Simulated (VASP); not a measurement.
**Titanium: formation energy of Ta on the Ti site**

Wanted: what Ta on the Ti site costs in Titanium and how the lattice relaxes round it. The start is a cell from a database of measured crystal structures.

Program: VASP 6.6.1. Level of theory: r2SCAN; plane waves and PAW (Ti), in the first sound run; inputs show where later runs differ. Results are calculated unless marked as measured.

## Step 1: The host crystal

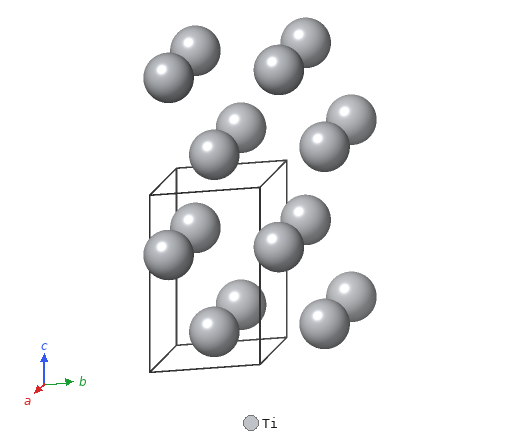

The cell as given, slightly off an axis (titanium light grey). 2×2×2 cells are drawn.

As a file:

```cif
data_structure
_symmetry_space_group_name_H-M 'P 1'
_symmetry_Int_Tables_number 1
_cell_length_a 2.9500
_cell_length_b 2.9500
_cell_length_c 4.6800
_cell_angle_alpha 90.000
_cell_angle_beta 90.000
_cell_angle_gamma 120.000
_cell_volume 35.27
loop_
_atom_site_label
_atom_site_type_symbol
_atom_site_fract_x
_atom_site_fract_y
_atom_site_fract_z
_atom_site_occupancy
Ti1 Ti 0.66667 0.33333 0.75000 1
Ti2 Ti 0.33333 0.66667 0.25000 1
```

## Step 2: The host at zero pressure

First cell and atoms are relaxed at a raised cutoff, so that later runs start from this functional's own cell.

INCAR

```
SYSTEM = Ti
PREC = Accurate
ENCUT = 350
EDIFF = 1E-06
NELM = 120
ISMEAR = 0
SIGMA = 0.05
LREAL = .FALSE.
ALGO = Normal
METAGGA = R2SCAN
LASPH = .TRUE.
NBANDS = 10
LORBIT = 11
LWAVE = .FALSE.
LCHARG = .FALSE.
KPAR = 4
IBRION = 2
NSW = 40
ISIF = 3
EDIFFG = -0.02
POTIM = 0.4
```

POSCAR

```
Ti
1.0
    2.9500000000      0.0000000000      0.0000000000
   -1.4750000000      2.5547749412      0.0000000000
    0.0000000000      0.0000000000      4.6800000000
Ti
2
Direct
    0.6666666667      0.3333333333      0.7500000000
    0.3333333333      0.6666666667      0.2500000000
```

KPOINTS

```
Automatic mesh
0
Gamma
7 7 4
0 0 0
```

The projector-augmented-wave data sets are Ti (PBE family, release 64).

Launch:

```bash
$ mpirun -np 4 vasp_std
```

What it wrote:

```text
[banner, memory and clock lines left out]
running    4 mpi-ranks, on    1 nodes
 distrk:  each k-point on    1 cores,    4 groups
 distr:  one band on    1 cores,    1 groups

 POSCAR found type information on POSCAR Ti
 POSCAR found :  1 types and       2 ions
|                                                                             |
|               ----> ADVICE to this user running VASP <----                  |
|                                                                             |
|     You enforced a specific xc type in the INCAR file but a different       |
|     [... a line on the potential file left out ...]
|     I HOPE YOU KNOW WHAT YOU ARE DOING!                                     |
|                                                                             |

 LDA part: xc-table for (None), standard interpolation
 POSCAR, INCAR and KPOINTS ok, starting setup
 FFT: planning ... GRIDC
 FFT: planning ... GRID_SOFT
 FFT: planning ... GRID
 WAVECAR not read
 entering main loop
       N       E                     dE             d eps       ncg     rms          rms(c)
DAV:   1    -0.373374102043E+01   -0.37337E+01   -0.25232E+03   480   0.542E+02
DAV:   2    -0.265161682005E+02   -0.22782E+02   -0.21715E+02   500   0.972E+01
DAV:   3    -0.273362398890E+02   -0.82007E+00   -0.79499E+00   686   0.202E+01
DAV:   4    -0.273458419672E+02   -0.96021E-02   -0.95856E-02   584   0.170E+00
DAV:   5    -0.273458736411E+02   -0.31674E-04   -0.31673E-04   572   0.780E-02    0.147E+01
DAV:   6    -0.260125403780E+02    0.13333E+01   -0.31873E+00   486   0.171E+01    0.468E+00
DAV:   7    -0.257367440316E+02    0.27580E+00   -0.15191E+00   512   0.108E+01    0.104E+00
DAV:   8    -0.257261044866E+02    0.10640E-01   -0.57424E-02   488   0.227E+00    0.414E-01
DAV:   9    -0.257232468201E+02    0.28577E-02   -0.17768E-02   528   0.107E+00    0.813E-02
DAV:  10    -0.257231139986E+02    0.13282E-03   -0.36155E-04   558   0.161E-01    0.292E-02
DAV:  11    -0.257230727957E+02    0.41203E-04   -0.61961E-05   556   0.638E-02    0.319E-03
DAV:  12    -0.257230742834E+02   -0.14876E-05   -0.32878E-07   324   0.418E-03    0.240E-03
DAV:  13    -0.257230750660E+02   -0.78261E-06   -0.53443E-07   242   0.470E-03
   1 F= -.25723075E+02 E0= -.25721543E+02  d E =-.257231E+02
 curvature:   0.00 expect dE= 0.000E+00 dE for cont linesearch  0.000E+00
 trial: gam= 0.00000 g(F)=  0.328E-45 g(S)=  0.472E-01 ort = 0.000E+00 (trialstep = 0.100E+01)
 search vector abs. value=  0.472E-01
 bond charge predicted
       N       E                     dE             d eps       ncg     rms          rms(c)
DAV:   1    -0.257426900527E+02   -0.19616E-01   -0.10769E+00   480   0.106E+01    0.152E+00
DAV:   2    -0.257381355828E+02    0.45545E-02   -0.16702E-02   492   0.105E+00    0.689E-01
DAV:   3    -0.257359761634E+02    0.21594E-02   -0.73846E-03   506   0.616E-01    0.759E-02
DAV:   4    -0.257358421696E+02    0.13399E-03   -0.68630E-04   480   0.270E-01    0.650E-02
DAV:   5    -0.257358494809E+02   -0.73112E-05   -0.47897E-05   534   0.394E-02    0.642E-03
DAV:   6    -0.257358353482E+02    0.14133E-04   -0.44454E-06   480   0.167E-02    0.479E-04
DAV:   7    -0.257358350121E+02    0.33609E-06   -0.29726E-08   240   0.129E-03
   2 F= -.25735835E+02 E0= -.25734404E+02  d E =-.127599E-01
[...]
3 F= -.25739544E+02 E0= -.25738091E+02  d E =-.164688E-01
[...]
4 F= -.25739539E+02 E0= -.25738085E+02  d E =-.164640E-01
[...]
5 F= -.25740024E+02 E0= -.25738679E+02  d E =-.484757E-03
 trial-energy change:   -0.000485  1 .order   -0.000488   -0.000689   -0.000287
 step:   1.6009(harm=  1.6009)  dis= 0.00000  next Energy=   -25.740129 (dE=-0.590E-03)
 bond charge predicted
       N       E                     dE             d eps       ncg     rms          rms(c)
DAV:   1    -0.257401345421E+02   -0.11058E-03   -0.60786E-03   480   0.488E-01    0.309E-02
DAV:   2    -0.257401177068E+02    0.16835E-04   -0.40985E-05   652   0.469E-02    0.164E-02
DAV:   3    -0.257401142079E+02    0.34988E-05   -0.72415E-06   528   0.170E-02    0.272E-03
DAV:   4    -0.257401140300E+02    0.17796E-06   -0.14999E-07   240   0.337E-03
   6 F= -.25740114E+02 E0= -.25738825E+02  d E =-.574998E-03
 curvature:  -0.80 expect dE=-0.819E-05 dE for cont linesearch -0.467E-06
 trial: gam= 0.04348 g(F)=  0.176E-45 g(S)=  0.102E-04 ort =-0.207E-04 (trialstep = 0.107E+01)
 search vector abs. value=  0.981E-05
 reached required accuracy - stopping structural energy minimisation
```

Wall time 17 s (4 MPI ranks of Intel Xeon 6975P-C (Granite Rapids), shared host); peak memory 0.54 GiB.

The logs omit lines about the potential files and the build; timing stands in the text.

Parts of OUTCAR (step 2):

```text
ion  position               nearest neighbor table
   1  0.667  0.333  0.750-   2 2.89   2 2.89   2 2.89   2 2.89   2 2.89   2 2.89
   2  0.333  0.667  0.250-   1 2.89   1 2.89   1 2.89   1 2.89   1 2.89   1 2.89

  LATTYP: Found a hexagonal cell.
 ALAT       =     2.9500000000
 C/A-ratio  =     1.5864406780

 Subroutine GETGRP returns: Found 24 space group operations
 (whereof 12 operations were pure point group operations)

The static configuration has the point symmetry D_3d.
 The point group associated with its full space group is D_6h.

 Found     24 irreducible k-points:

   k-points           NKPTS =     24   k-points in BZ     NKDIM =     24   number of bands    NBANDS=     10

   dimension x,y,z NGX =    18 NGY =   18 NGZ =   30
   dimension x,y,z NGXF=    36 NGYF=   36 NGZF=   60

   ENCUT  =  350.0 eV  25.72 Ry    5.07 a.u.   4.50  4.50  7.14*2*pi/ulx,y,z

   NELECT =       8.0000    total number of electrons

 k-points in reciprocal lattice and weights: Automatic mesh
   0.00000000  0.00000000  0.00000000       0.005
   0.14285714  0.00000000  0.00000000       0.031
   0.28571429 -0.00000000  0.00000000       0.031
   0.42857143 -0.00000000  0.00000000       0.031
   0.14285714  0.14285714  0.00000000       0.031
   0.28571429  0.14285714  0.00000000       0.061
   0.42857143  0.14285714  0.00000000       0.031
   0.28571429  0.28571429  0.00000000       0.031
   0.00000000  0.00000000  0.25000000       0.010
[...]
0.42857143  0.14285714  0.50000000       0.031
   0.28571429  0.28571429  0.50000000       0.031

 average (electrostatic) potential at core
       1 -30.0841       2 -30.0841

 E-fermi :   3.2908

 k-point     1 :       0.0000    0.0000    0.0000
  band No.  band energies     occupation
      1      -3.3784      2.00000
      2       0.3384      2.00000
      3       3.7041      0.00000
      4       4.0560      0.00000
      5       4.0560      0.00000
      6       4.0723      0.00000
      7       4.5644      0.00000
    ...

 k-point     2 :       0.1429    0.0000    0.0000
  band No.  band energies     occupation
      1      -2.7794      2.00000
      2       0.7829      2.00000
      3       2.9494      2.00000
      4       3.3595      0.05204
      5       4.2515      0.00000
      6       4.4782      0.00000
      7       4.6151      0.00000
      8       4.7570      0.00000
    ...

 k-point     3 :       0.2857   -0.0000    0.0000
  band No.  band energies     occupation
      1      -1.2276      2.00000
      2       1.3923      2.00000
      3       1.8986      2.00000
      4       2.6418      2.00000
      5       3.9570      0.00000
      6       4.2499      0.00000
      7       4.2565      0.00000
      8       5.5101      0.00000
      9       5.5671      0.00000
    ...

  Total       -0.0111914     -0.0111914     -0.0167040      0.0000000      0.0000000      0.0000000
  in kB       -0.5261145     -0.5261145     -0.7852635      0.0000000      0.0000000      0.0000000
  external PRESSURE =      -0.6124975 kB  Pullay stress =       0.0000000 kB

  energy-cutoff  :      350.00
  volume of cell :       34.08
      direct lattice vectors                 reciprocal lattice vectors
     2.905184332  0.000000000  0.000000000     0.344212238  0.198731028  0.000000000
    -1.452592166  2.515963434 -0.000000000     0.000000000  0.397462056  0.000000000
    -0.000000000 -0.000000000  4.662702443     0.000000000  0.000000000  0.214467900

 POSITION                                       TOTAL-FORCE (eV/Angst)
 -----------------------------------------------------------------------------------
      1.45259      0.83865      3.49703         0.000000      0.000000      0.000000
     -0.00000      1.67731      1.16568        -0.000000     -0.000000     -0.000000
 -----------------------------------------------------------------------------------
    total drift:                                0.000000     -0.000000      0.000000

  FREE ENERGIE OF THE ION-ELECTRON SYSTEM (eV)
  ---------------------------------------------------
  free  energy   TOTEN  =       -25.7401140300 eV

  energy  without entropy=      -25.7375349789  energy(sigma->0) =      -25.73882450

 reached required accuracy - stopping structural energy minimisation

 total charge
# of ion       s       p       d       tot
------------------------------------------
    1        0.553   0.643   2.337   3.533
    2        0.553   0.643   2.337   3.533
--------------------------------------------------
tot          1.106   1.287   4.673   7.066

[... 3 further parts left out ...]
```

The k-mesh is coarse for a metal. The PAW data sets were made with PBE, which is usual practice but a small mismatch for other functionals. The data set Ti keeps the semicore shell frozen, which is cheaper and a little less accurate. The run keeps the 24 symmetry operations of its start, so it cannot find a distortion of lower symmetry.

Relaxation path:

| step | energy less that of the first step (eV) | largest force (eV/Å) | pressure (GPa) | volume (Å³) |
| --- | --- | --- | --- | --- |
| 1 | 0.0000 | 0.0000 | -4.04 | 35.27 |
| 2 | -0.0128 | 0.0000 | 2.25 | 33.48 |
| 3 | -0.0165 | 0.0000 | 0.15 | 34.04 |
| 4 | -0.0165 | 0.0000 | 0.03 | 34.07 |
| 5 | -0.0169 | 0.0000 | -0.03 | 34.08 |
| 6 | -0.0170 | 0.0000 | -0.06 | 34.08 |

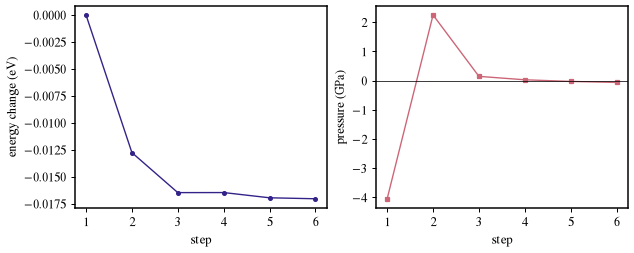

Energy and pressure along the relaxation.

| conventional cell, symmetrised | before | after | change |
| --- | --- | --- | --- |
| a (Å) | 2.950 | 2.905 | -1.5 % |
| b (Å) | 2.950 | 2.905 | -1.5 % |
| c (Å) | 4.680 | 4.663 | -0.4 % |
| volume (Å³/atom) | 17.64 | 17.04 | -3.4 % |

Final coordinates:

```xyz
2
Lattice="2.9052 0.0000 0.0000 -1.4526 2.5160 0.0000 0.0000 0.0000 4.6627" Properties=species:S:1:pos:R:3 pbc="T T T"
Ti    1.4526    0.8387    3.4970
Ti    0.0000    1.6773    1.1657
```

This step gave:

```
electronic cycles       : 37
electrons               : 8
free energy (TOTEN)     : -25.74 eV
energy at zero smearing : -25.74 eV
Fermi energy            : 3.291 eV
metallic                : yes
```

The run ended after 6 ionic steps, 0.017 eV below its first step, once forces and stress met EDIFFG = -0.02.

[end of part 1 of 4]

[Lines on the potential files, build, host, timing and source positions are cut from VASP's logs without a mark.]

[Logs are printed without paths, hosts, clocks, repeated set-up lines and the standing remarks that a program may print on its own settings, such as how far it seeks lower states.]

[Hosts, paths, dates, database ids (printed as entryN), source tags and the programs' standing remarks are cut or masked in the printed files.]

[Runs that stopped without an error message from VASP are left out.]

[In band tables of VASP the shares of atoms and orbitals are scaled to a sum of 1 inside the atoms' spheres.]
